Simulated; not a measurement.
# Lattice vibrations of Hf along high-symmetry lines

Hf (space group Fm3̄m, No. 225), a = 4.357 Å. The phonons were computed with LDA from force constants that density-functional perturbation theory gave on 4 × 4 × 4 wavevectors (a plane-wave cutoff of 420 eV and 12 × 12 × 12 k-points). The density of states beside it is slightly smoothed.

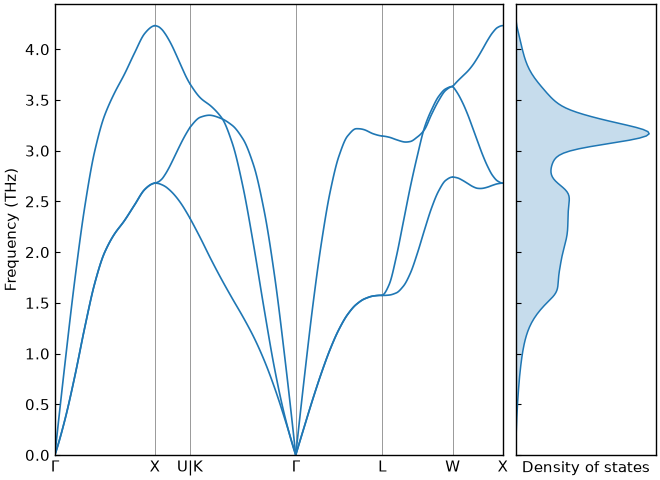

One atom in the primitive cell leaves just the three acoustic branches. On the lines shown the spectrum ends at 4.23 THz, at X. The density of states peaks near 3.18 THz; half of all modes lie below 2.70 THz. Along Γ–X, for example, the two lowest branches coincide: they are the transverse acoustic pair, which reaches 2.68 THz at X.

Hf normally takes another structure (P6₃/mmc).

The underlying crystal structure is not the ambient form of Hf, or its cell was measured under non-ambient conditions.

Cost of the run (DFPT phonons, LDA, Hf, 1 atom, k-mesh 12×12×12, cutoff 420 eV, q-mesh 4×4×4): 87 s of wall time on 4 threads of Arm Neoverse V1, shared host.
